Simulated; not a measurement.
## Ce (Fm-3m): thermal expansion from first principles

How much does Ce expand with temperature?

Method: DFT PBE, scalar-relativistic, plane waves, PAW.

## 1. Starting point

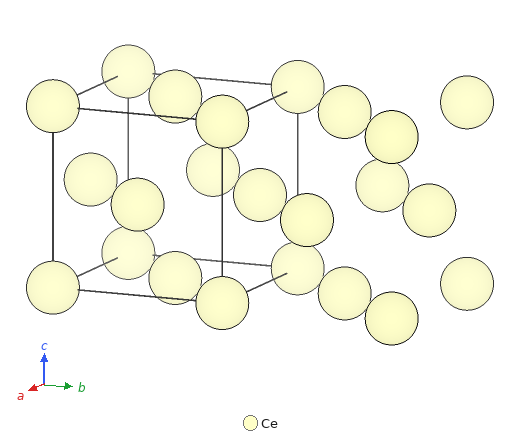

The cell as given, slightly off an axis (cerium light yellow). 1×2×1 cells are drawn. This picture shows the conventional cell, with its axes. Some periodic images of atoms are drawn too.

## 2. Probe on a coarse mesh

Before spending time, one coarse run tells the gap and the pressure of the starting cell.

The input, input.yaml:

```yaml
crystal:
  lattice:
    - [0.0, 2.5806, 2.5806]
    - [2.5806, 0.0, 2.5806]
    - [2.5806, 2.5806, 0.0]
  atoms:
    - { symbol: Ce, position: [0.0, 0.0, 0.0] }
kpoints:
  mp_grid: { grid: [6, 6, 6] }
hamiltonian:
  xc: pbe
scf:
  occupations: { method: gaussian, width: 0.1 }
output:
  forces: true
  stress: true
  eigenvalues: true
```

On the command line:

```sh
$ dft run input.yaml --threads 4 --pin off --max-ram 8192MiB --backend cpu --events-out ev --progress --plain --runs-dir out
```

Numbers of over 12 decimals in the logs are rounded to 6 here.

The program printed:

```text
band count auto-derived: 16 (N_el = 12.0; filled up to band 6; 10 by the electrons, moments and atoms)
Engine: dft, x86_64-unknown-linux-gnu
Pseudopotentials: kind: paw
Pseudopotential: Ce, paw, valence charge 12, recommended cutoff 420 eV (normal), Ce.paw
Functional definition: PBE
  parameter kappa = 0.804
  parameter beta = 0.066725
  exchange = pbe_x(kappa = kappa, mu = beta*pi^2/3)
  correlation = pbe_c(beta = beta)
Crystal: 1 atoms, lattice volume = 34.371 Å³
Basis set: ecut = 420 eV, 645 PW (Γ), exchange–correlation on 50×50×50 points (8 copies of the dense FFT grid, shifted against one another)
Bands: 16, of which v1, the nominal top of the filled ones, is band 6 counted from 1 (5 counted from 0)
Symmetry: 48 space group operations
Space group: Fm-3m (ITA 225), of the structure as read, at distance tolerance 3.3e-5 Å
k-points: 16 of 216
Non-local potential: Ce, projectors of the file, l = 0: 3, l = 1: 2, l = 2: 2, l = 3: 3
PAW form: soft (Blöchl's): semilocal exchange-correlation on the pseudo side does not see the compensation charge
PAW one-centre angular grid: Ce, 590 points (default); XC on 64 Gauss nodes
Initial density: superposition of atomic densities (neutral atoms: chi_scale 0, normalization atom), corrected by the library's trained network
Initial wavefunctions: pseudopotential atomic-orbital guess
Functional: x = pbe(κ = 0.804, μ = 0.219515), c = pbe(β = 0.066725)
SCF iter   1: F=—  HF=-6575.440494 eV  |F-HF|=—  |Δ(HF+E_count)|=         —  Δρ=9.64e-3  dr2=2.03e-2  ethr=1.77e-3  ⟨swp⟩=5.2  Hψ=1346  notcnv=0
preconditioner: auto → none  [metal: Δε(μ)=0.040 eV  Ē_g=12.111 eV  σ=0.100 eV  W_gap=0.22  n_scr=8 (ndim 8)  ℏωp=20.0 eV  f_vac=0.004  D(μ)=3.12/eV (n_scr^D=50)  sad-step TF]
SCF iter   2: F=—  HF=-6575.445788 eV  |F-HF|=—  |Δ(HF+E_count)|=   5.29e-3  Δρ=5.06e-3  dr2=5.27e-3  ethr=1.69e-4  ⟨swp⟩=1.0  Hψ=384  notcnv=0
SCF iter   3: F=—  HF=-6575.448443 eV  |F-HF|=—  |Δ(HF+E_count)|=   2.65e-3  Δρ=2.74e-4  dr2=1.52e-5  ethr=4.39e-5  ⟨swp⟩=2.1  Hψ=306  notcnv=0
SCF iter   4: F=—  HF=-6575.448438 eV  |F-HF|=—  |Δ(HF+E_count)|=   4.73e-6  Δρ=5.26e-5  dr2=3.11e-7  ethr=1.26e-7  ⟨swp⟩=2.2  Hψ=308  notcnv=0
iter 5 did not close the SCF: its close was put off for the readings that it lacked (scf_convergence_deferred on its scf_iter line)
SCF iter   5: F=-6575.448439 eV  HF=-6575.448439 eV  |F-HF|=4.09e-11  |Δ(HF+E_count)|=   4.66e-7  Δρ=2.73e-6  dr2=1.13e-9  ethr=2.59e-9  ⟨swp⟩=2.4  Hψ=335  notcnv=0
SCF iter   6: F=-6575.448439 eV  HF=-6575.448439 eV  |F-HF|=5.46e-12  |Δ(HF+E_count)|=  4.17e-10  Δρ=3.35e-7  dr2=1.64e-11  ethr=9.38e-12  ⟨swp⟩=5.8  Hψ=976  notcnv=0
SCF 1 converged in 6 iterations: F = -6575.448439 eV  dr2 = 1.64e-11
  greatest PAW one-centre occupation: 0.980 electrons in one spin orbital (limit 2), on the Ce atom at site 0 (counted from 0), in its partial waves of l = 0
SCF converged after 6 iterations
Free energy (F): -6575.448439 eV
Harris-Foulkes:  -6575.448439 eV  (|F-HF|=5.46e-12)
Internal energy: -6575.431629 eV  (E = F + TS)
E sigma→0 (E₀):  -6575.440034 eV
Entropy (-TS):   -0.016810 eV (-16.810 meV/atom)
Fermi energy:    12.157778 eV
--- Per-component energies (eV) ---
  E_band       = -29.747887
  E_kinetic    = 368.278459
  E_local      = -416.428489  (includes V_loc(G=0)·N_el)
  E_nonlocal   = -40.521310
  E_hartree    = 134.739255
  E_xc         = -221.712692
  E_vxc        = -245.830867  (∫ρ·V_xc dr)
  E_paw        = -5478.786316  (= ΣΔE_a)
  E_vpaw       = 35.275861  (= ΣTr[D̂ρ^β])
  E_aug_tail   = 0.000000  (compensation charges beyond the density's cutoff)
  E_ewald      = -921.000536
  E_smearing   = -0.016810  (= −TS)
  E_closure    = 0.000000  (closes the sum)
  Σ components = -6575.448439   (vs F -6575.448439, Δ=0.00e0)
--- Forces (eV/Å), atoms counted from 1 ---
  atom   1  Ce    -0.00000000     0.00000000    -0.00000000
  max |Σ_I F_I| component: 1.49e-32 eV/Å
--- Stress (GPa, compression-positive) ---
       -6.418396       0.000000       0.000000
       -0.000000      -6.418396       0.000000
        0.000000      -0.000000      -6.418396
  P = ⅓ Tr σ = -6.4184 GPa (-64.184 kbar)
--- Band table (eV; the first three rows and the last of 16) ---
  k-point 0: bands = [... 2 lower, -4.5218, -4.5218, 8.9307, 12.1108, 12.4411, 12.4411, 12.4411, 12.9211, ... 6 higher]
  k-point 1: bands = [... 2 lower, -4.5684, -4.5684, 9.7072, 12.0113, 12.3846, 12.4779, 12.4779, 12.7311, ... 6 higher]
  k-point 2: bands = [... 2 lower, -4.6593, -4.6593, 10.5207, 12.2322, 12.4130, 12.5260, 12.5260, 12.6607, ... 6 higher]
  k-point 15: bands = [... 2 lower, -5.2485, -5.0528, 10.9872, 11.6588, 12.4555, 12.4672, 12.5853, 12.6145, ... 6 higher]
```

It took 1.4 s on 4 threads of Intel Xeon Platinum 8559C (Emerald Rapids), shared host; peak memory 0.34 GiB; 1.7 s of CPU time.

This run has no spin polarisation, although Ce can carry a moment.

Numbers from this step:

* pressure: -6.418 GPa
* volume per atom: 34.37 Å³
* gap on the k-mesh: 0 eV

The start is under -6.4 GPa at this level and looks like a metal on this mesh.

## 3. Relaxation

Phonons are second derivatives about a minimum, so cell and atoms are relaxed first, inside the symmetry of the start.

input.yaml, the sections that differ from step 2:

```yaml
kpoints:
  mp_grid: { grid: [14, 14, 14] }
relax:
  adjacent_minimum: "off"
  f_tol: 0.005
  max_steps: 80
  cell: { stress_tol: 0.05 }
# crystal, hamiltonian, scf, output: as in step 2
```

The program printed:

```text
[...]
Crystal: 1 atoms, lattice volume = 34.371 Å³
Basis set: ecut = 420 eV, 645 PW (Γ), exchange–correlation on 50×50×50 points (8 copies of the dense FFT grid, shifted against one another)
Bands: 16, of which v1, the nominal top of the filled ones, is band 6 counted from 1 (5 counted from 0)
Symmetry: 48 space group operations
[...]
k-points: 104 of 2744
[...]
SCF iter   1: F=—  HF=-6575.406970 eV  |F-HF|=—  |Δ(HF+E_count)|=         —  Δρ=9.27e-3  dr2=1.73e-2  ethr=1.77e-3  ⟨swp⟩=5.5  Hψ=8907  notcnv=0
[...]
SCF iter   6: F=-6575.416035 eV  HF=-6575.416035 eV  |F-HF|=8.05e-10  |Δ(HF+E_count)|=  1.98e-10  Δρ=1.70e-6  dr2=9.22e-10  ethr=6.45e-11  ⟨swp⟩=6.6  Hψ=6209  notcnv=0
SCF 1 converged in 6 iterations: F = -6575.416035 eV  dr2 = 9.22e-10
[...]
relax step   1: F+E_penalty+E_count = -6575.41603521 eV  Δ(F+E_penalty+E_count) = +0.000e0 eV  max|allowed force component| = 0.000e0 eV/Å  Δτ_max = 0.0000 Å  P = -6.072 GPa  Ω = 34.371 Å³  (6 SCF iters, dr2 threshold 1.00e-7 eV, accepted)
Crystal: 1 atoms, lattice volume = 29.647 Å³
Basis set: ecut = 420 eV, 561 PW (Γ), exchange–correlation on 50×50×50 points (8 copies of the dense FFT grid, shifted against one another)
[...]
SCF iter   1: F=—  HF=-6575.627389 eV  |F-HF|=—  |Δ(HF+E_count)|=         —  Δρ=4.17e-2  dr2=5.18e-1  ethr=3.10e-3  ⟨swp⟩=4.4  Hψ=8561  notcnv=0
[...]
SCF iter   7: F=-6575.560416 eV  HF=-6575.560416 eV  |F-HF|=1.87e-8  |Δ(HF+E_count)|=   3.23e-7  Δρ=8.43e-6  dr2=2.06e-8  ethr=8.33e-10  ⟨swp⟩=8.2  Hψ=8453  notcnv=0
SCF 2 converged in 7 iterations: F = -6575.560416 eV  dr2 = 2.06e-8
relax step   2: F+E_penalty+E_count = -6575.56041552 eV  Δ(F+E_penalty+E_count) = -1.444e-1 eV  max|allowed force component| = 0.000e0 eV/Å  Δτ_max = 0.0000 Å  P = -3.372 GPa  Ω = 29.647 Å³  energy of the carried Pulay correction = +1.644e-4 eV  (7 SCF iters, dr2 threshold 1.00e-7 eV, accepted)
Crystal: 1 atoms, lattice volume = 25.324 Å³
Basis set: ecut = 420 eV, 531 PW (Γ), exchange–correlation on 50×50×50 points (8 copies of the dense FFT grid, shifted against one another)
SCF iter   1: F=—  HF=-6575.653166 eV  |F-HF|=—  |Δ(HF+E_count)|=         —  Δρ=3.94e-2  dr2=4.02e-1  ethr=3.10e-3  ⟨swp⟩=4.5  Hψ=8649  notcnv=0
[...]
SCF iter   7: F=-6575.590802 eV  HF=-6575.590802 eV  |F-HF|=1.36e-10  |Δ(HF+E_count)|=   6.29e-9  Δρ=1.74e-6  dr2=1.07e-10  ethr=8.33e-10  ⟨swp⟩=8.9  Hψ=7955  notcnv=0
SCF 3 converged in 7 iterations: F = -6575.590802 eV  dr2 = 1.07e-10
relax step   3: F+E_penalty+E_count = -6575.59080156 eV  Δ(F+E_penalty+E_count) = -3.039e-2 eV  max|allowed force component| = 0.000e0 eV/Å  Δτ_max = 0.0000 Å  P = +1.812 GPa  Ω = 25.324 Å³  energy of the carried Pulay correction = +3.378e-4 eV  (7 SCF iters, dr2 threshold 1.00e-7 eV, accepted)
[...]
relax step   4: F+E_penalty+E_count = -6575.59677395 eV  Δ(F+E_penalty+E_count) = -5.972e-3 eV  max|allowed force component| = 0.000e0 eV/Å  Δτ_max = 0.0000 Å  P = -0.290 GPa  Ω = 26.684 Å³  energy of the carried Pulay correction = +2.806e-4 eV  (6 SCF iters, dr2 threshold 1.00e-7 eV, accepted)
[...]
relax step   5: F+E_penalty+E_count = -6575.59697465 eV  Δ(F+E_penalty+E_count) = -2.007e-4 eV  max|allowed force component| = 0.000e0 eV/Å  Δτ_max = 0.0000 Å  P = -0.022 GPa  Ω = 26.487 Å³  energy of the carried Pulay correction = +2.887e-4 eV  (6 SCF iters, dr2 threshold 1.00e-7 eV, accepted)
Basis set: ecut = 420 eV, 531 PW (Γ), exchange–correlation on 48×48×48 points (8 copies of the dense FFT grid, shifted against one another)
[...]
SCF iter   6: F=-6575.596762 eV  HF=-6575.596762 eV  |F-HF|=2.73e-12  |Δ(HF+E_count)|=  2.73e-12  Δρ=3.57e-8  dr2=2.90e-13  ethr=1.00e-12  ⟨swp⟩=4.4  Hψ=5700  notcnv=0
SCF 6 converged in 6 iterations: F = -6575.596762 eV  dr2 = 2.90e-13
relax step   6: F+E_penalty+E_count = -6575.59676169 eV  Δ(F+E_penalty+E_count) = +2.130e-4 eV  max|allowed force component| = 0.000e0 eV/Å  Δτ_max = 0.0000 Å  P = -0.025 GPa  Ω = 26.487 Å³  stress off target by 2.52e-2 GPa  SCF on the basis re-selected at this cell (its energy is not comparable with the rows above)  (6 SCF iters)
basis re-selected at this cell: Δ(F+E_penalty+E_count) = +2.130e-4 eV, ΔP = -0.003 GPa vs the last step (what re-selecting the basis moved, of the pressure what is left beyond the Pulay correction that the steps carried, after the strain that the cell walked since its last selection, with what the two solves' SCF thresholds leave and, on support functions, any second-order correction that the steps lacked; it is no measure of the basis error at this ecutwfc). The dense FFT grid was sized anew with the basis: this SCF ran on 24×24×24 points, the steps before it on 25×25×25, so part of this shift can come from that change (see relax.cell in the input reference). [rest of the remark cut]
SCF converged after 6 iterations
Free energy (F): -6575.596762 eV
[...]
Internal energy: -6575.583046 eV  (E = F + TS)
E sigma→0 (E₀):  -6575.589904 eV
Entropy (-TS):   -0.013715 eV (-13.715 meV/atom)
Fermi energy:    16.367267 eV
[...]
--- Stress (GPa, compression-positive) ---
       -0.025213      -0.000000      -0.000000
       -0.000000      -0.025213       0.000000
       -0.000000       0.000000      -0.025213
  P = ⅓ Tr σ = -0.0252 GPa (-0.252 kbar)
--- Band table (eV; the first three rows and the last of 104) ---
  k-point 0: bands = [... 2 lower, 0.4334, 0.4334, 13.4895, 16.1609, 16.7527, 16.7527, 16.7527, 17.5115, ... 6 higher]
  k-point 1: bands = [... 2 lower, 0.4146, 0.4146, 13.7201, 16.0977, 16.7324, 16.7611, 16.7611, 17.3760, ... 6 higher]
  k-point 2: bands = [... 2 lower, 0.3624, 0.3624, 14.2776, 15.9993, 16.6742, 16.7869, 16.7869, 17.1924, ... 6 higher]
  k-point 103: bands = [... 2 lower, -1.2940, -0.6898, 15.0501, 16.0699, 16.6321, 16.6404, 17.0442, 17.0616, ... 6 higher]
--- Relaxed structure (5 steps of the walk, 5 accepted, 1 SCFs on fresh bases) ---
  F+E_penalty+E_count = -6575.59676169 eV   max|allowed force component| = 0.000e0 eV/Å   (the final SCF, on the basis selected at the relaxed cell)
  cell:  # Å, volume = 26.4874 Å³
    - [0, 2.365935, 2.365935]
    - [2.365935, 0, 2.365935]
    - [2.365935, 2.365935, 0]
  atoms:
    - { symbol: Ce, position: [0.0, 0.0, 0.0] }
```

It took 3.3 s on 4 threads; peak memory 0.44 GiB.

The steps of the relaxation:

| step | energy less that of the first step (eV) | largest force component (eV/Å) | pressure (GPa) | volume (Å³) |
| --- | --- | --- | --- | --- |
| 1 | 0.0000 | 0.0000 | -6.07 | 34.37 |
| 2 | -0.1444 | 0.0000 | -3.37 | 29.65 |
| 3 | -0.1748 | 0.0000 | 1.81 | 25.32 |
| 4 | -0.1807 | 0.0000 | -0.29 | 26.68 |
| 5 | -0.1809 | 0.0000 | -0.02 | 26.49 |
| 6* | -0.1807 | 0.0000 | -0.03 | 26.49 |

Relaxation steps marked * repeat the geometry before them on a plane-wave basis chosen anew for their cell, so energy and pressure can jump there.

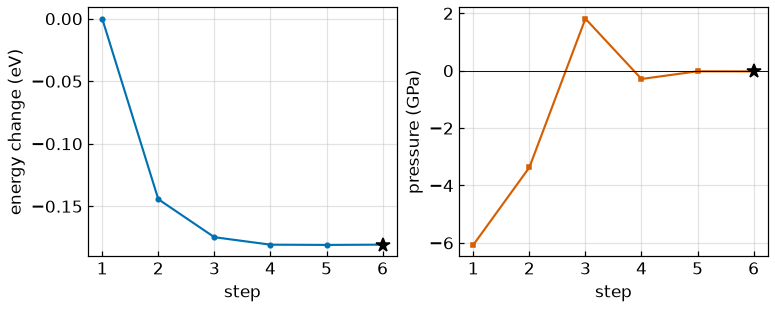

Energy and pressure along the relaxation. Stars mark steps on a basis chosen anew.

| conventional cell, symmetrised | before | after | change |
| --- | --- | --- | --- |
| a (Å) | 5.161 | 4.732 | -8.3 % |
| b (Å) | 5.161 | 4.732 | -8.3 % |
| c (Å) | 5.161 | 4.732 | -8.3 % |
| volume (Å³/atom) | 34.37 | 26.49 | -22.9 % |

Final coordinates:

```cif
data_structure
_symmetry_space_group_name_H-M 'P 1'
_symmetry_Int_Tables_number 1
_cell_length_a 3.3459
_cell_length_b 3.3459
_cell_length_c 3.3459
_cell_angle_alpha 60.000
_cell_angle_beta 60.000
_cell_angle_gamma 60.000
_cell_volume 26.49
loop_
_atom_site_label
_atom_site_type_symbol
_atom_site_fract_x
_atom_site_fract_y
_atom_site_fract_z
_atom_site_occupancy
Ce1 Ce 0.00000 0.00000 0.00000 1
```

This step gave:

```
pressure        : -0.02521 GPa
volume per atom : 26.49 Å³
```

The relaxation ends with a pressure of -0.03 GPa.

## 4. A second relaxation

The relaxation is run once more from where the first one ended, as the script does after a large change of volume or of the gap, with mesh and occupations reviewed.

input.yaml, the sections that differ from step 3:

```yaml
crystal:
  lattice:
    - [0.0, 2.3659351907, 2.3659351907]
    - [2.3659351907, 0.0, 2.3659351907]
    - [2.3659351907, 2.3659351907, 0.0]
  atoms:
    - { symbol: Ce, position: [0.0, 0.0, 0.0] }
kpoints:
  mp_grid: { grid: [16, 16, 16] }
# hamiltonian, scf, output, relax: as in step 3
```

The program printed:

```text
[...]
Crystal: 1 atoms, lattice volume = 26.487 Å³
Basis set: ecut = 420 eV, 531 PW (Γ), exchange–correlation on 48×48×48 points (8 copies of the dense FFT grid, shifted against one another)
Bands: 16, of which v1, the nominal top of the filled ones, is band 6 counted from 1 (5 counted from 0)
Symmetry: 48 space group operations
[...]
k-points: 145 of 4096
[...]
k-point 144: bands = [... 2 lower, -1.4742, -0.6940, 15.1815, 16.4192, 16.4192, 16.5941, 17.0583, 17.0583, ... 6 higher]
--- Relaxed structure (1 steps of the walk, 1 accepted, 1 SCFs on fresh bases) ---
[...]
cell:  # Å, volume = 26.4874 Å³
    - [0.0, 2.3659351907, 2.3659351907]
    - [2.3659351907, 0.0, 2.3659351907]
    - [2.3659351907, 2.3659351907, 0.0]
  atoms:
    - { symbol: Ce, position: [0.0, 0.0, 0.0] }
[key lines of the parts left out:]
SCF converged after 7 iterations
Free energy (F): -6575.601470 eV
Fermi energy:    16.390071 eV
P = ⅓ Tr σ = -0.0206 GPa (-0.206 kbar)
```

It took 1.5 s on 4 threads; peak memory 0.45 GiB.

Little changed from the start: no atom moved by 0.005 Å and no cell edge by 0.1 %.

This step gave:

```
pressure : -0.02058 GPa
```

## 5. Tight relaxation

The thresholds are tightened for a last relaxation ahead of the phonons, and where mesh or smearing change with them the cell follows.

input.yaml, the sections that differ from step 4:

```yaml
scf:
  occupations: { method: methfessel_paxton, width: 0.15 }
relax:
  adjacent_minimum: "off"
  f_tol: 0.001
  max_steps: 60
  cell: { stress_tol: 0.01 }
# crystal, kpoints, hamiltonian, output: as in step 4
```

The program printed:

```text
[...]
Crystal: 1 atoms, lattice volume = 26.487 Å³
Basis set: ecut = 420 eV, 531 PW (Γ), exchange–correlation on 48×48×48 points (8 copies of the dense FFT grid, shifted against one another)
Bands: 16, of which v1, the nominal top of the filled ones, is band 6 counted from 1 (5 counted from 0)
Symmetry: 48 space group operations
[...]
k-points: 145 of 4096
[...]
k-point 144: bands = [... 2 lower, -1.4370, -0.6525, 15.2205, 16.4583, 16.4583, 16.6330, 17.0985, 17.0985, ... 6 higher]
--- Relaxed structure (3 steps of the walk, 3 accepted, 1 SCFs on fresh bases) ---
[...]
cell:  # Å, volume = 26.4241 Å³
    - [0, 2.364050, 2.364050]
    - [2.364050, 0, 2.364050]
    - [2.364050, 2.364050, 0]
  atoms:
    - { symbol: Ce, position: [0.0, 0.0, 0.0] }
[key lines of the parts left out:]
SCF converged after 4 iterations
Free energy (F): -6575.594897 eV
Fermi energy:    16.438442 eV
P = ⅓ Tr σ = 0.0000 GPa (0.000 kbar)
```

It took 2.6 s on 4 threads; peak memory 0.42 GiB.

Little changed from the start: no atom moved by 0.005 Å and no cell edge by 0.1 %.

Numbers from this step:

```
pressure        : 3.21e-5 GPa
volume per atom : 26.42 Å³
```

The residual pressure is 3.2e-5 GPa, small enough for phonons.

[end of part 1 of 3]

[Logs are printed without paths, hosts, clocks, repeated set-up lines and the standing remarks that a program may print on its own settings, such as how far it seeks lower states.]

[Hosts, paths, dates, database ids (printed as entryN), source tags and the programs' standing remarks are cut or masked in the printed files.]

[A step with changed settings may run another functional than the one named; its input shows which.]

[Pressures of single members of a volume series are the stress at the run's cutoff; with an incomplete basis they can lie off −dE/dV of the same runs, and they are not shown converged.]
